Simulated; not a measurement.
**Run report: CH₃OSSi (charge +1), single-point calculation**

- system: CH₃OSSi, charge +1
- method: RKS wB97M-V/def2-TZVPP

The geometry comes from this level: PBE0-D4/def2-TZVP.

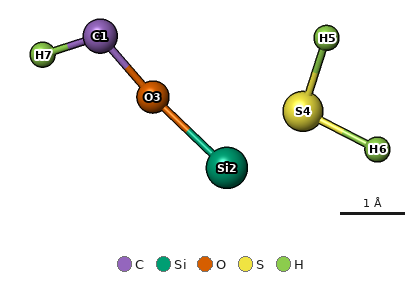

Figure 1. The structure (ball-and-stick view, seen at a tilt; atoms are numbered from 1 in the order of the input).

**Input file**
```yaml
crystal:
  periodic: [false, false, false]
  atoms:
    - {symbol: C, position_ang: [1.829312, -1.086382, -0.293227]}
    - {symbol: Si, position_ang: [-0.688514, -0.045434, -1.291319]}
    - {symbol: O, position_ang: [0.641155, -0.730978, -0.613464]}
    - {symbol: S, position_ang: [-1.305707, 0.854416, 0.936723]}
    - {symbol: H, position_ang: [-0.316447, 1.772451, 1.003449]}
    - {symbol: H, position_ang: [-2.222849, 1.742194, 0.499108]}
    - {symbol: H, position_ang: [1.784239, -2.155970, 0.010126]}
basis:
  gaussian: {orbitals: def2-TZVPP}
total_charge: 1
hamiltonian: {xc: {name: wB97M-V}}
```

Command:
```bash
dft run in.yaml --threads 2 --pin off --events-out ev --progress --plain --max-ram 4352MiB
```

**Output**
```
Functional definition: wB97M-V
  name "wB97M-V"
  cite "Mardirossian & Head-Gordon, J. Chem. Phys. 144, 214110 (2016) doi:10.1063/1.4952647"
  cite "Becke, J. Chem. Phys. 107, 8554 (1997) doi:10.1063/1.475007"
  cite "Vydrov & Van Voorhis, J. Chem. Phys. 133, 244103 (2010) doi:10.1063/1.3521275"
  # Of w^i u^j: cxij and so on, Table III.
  parameter omega = 0.3/bohr
  parameter cx = 0.15
  parameter cx01 = 1.007
  parameter cx10 = 0.259
  parameter css00 = 0.443
  parameter css04 = -1.437
  parameter css10 = -4.535
  parameter css20 = -3.390
  parameter css43 = 4.278
  parameter cos00 = 1.000
  parameter cos10 = 1.358
  parameter cos20 = 2.924
  parameter cos21 = -8.812
  parameter cos60 = -1.390
  parameter cos61 = 9.142
  parameter b = 6.0
  parameter c = 0.01
  gx(w, u) = 1 - cx + cx01*u + cx10*w
  gss(w, u) = css00 + css04*u^4 + css10*w + css20*w^2 + css43*w^4*u^3
  gos(w, u) = cos00 + cos10*w + (cos20 + cos21*u)*w^2 + (cos60 + cos61*u)*w^6
  exchange = spin_sum(e_x_unif_sr(omega)*gx(b97_w, b97_u_x)) + cx*exact_x_sr(omega) + exact_x_lr(omega)
  correlation = spin_sum(e_c_pw_mod_same_spin*gss(b97_w, b97_u_same))
      + integral(e_c_pw_mod_opposite_spin*gos(b97_w_opposite, b97_u_opposite)) + vv10(b, c)
1090 factors; their error is unknown
225 factors; integrals over basis functions are off by at most 1.6e-5 eV
mean field evaluation 1: about -21826.2868 eV, gradient 6.9e1 eV
mean field evaluation 2: about -21815.4038 eV, gradient 1.0e2 eV
mean field evaluation 4: about -21835.0895 eV, gradient 2.8e0 eV
mean field evaluation 8: about -21835.1133 eV, gradient 7.5e-2 eV
mean field evaluation 16: about -21835.1177 eV, gradient 3.7e-4 eV
mean field -21835.11770868 eV, -802.4257754196 hartree, gradient 2.3e-5 eV, S^2 0.000000; 0 other end points of the search recorded, 0 dependent functions left out
reference -21835.11775509 eV, -802.4257771252 hartree; 23, 23 occupied and 165, 165 virtual orbitals, 1090 factors
Total energy: -21835.11775509 eV, -802.4257771252 hartree
```

**Summary**

- outcome: converged
- total energy: −21835.1178 eV
- SCF solution under orbital rotations: stable
- hardware: 2 threads of Arm Neoverse V1, 23 GiB of memory available, shared host
- wall time: 11 s (CPU time 20 s)
- peak memory: 0.39 GiB
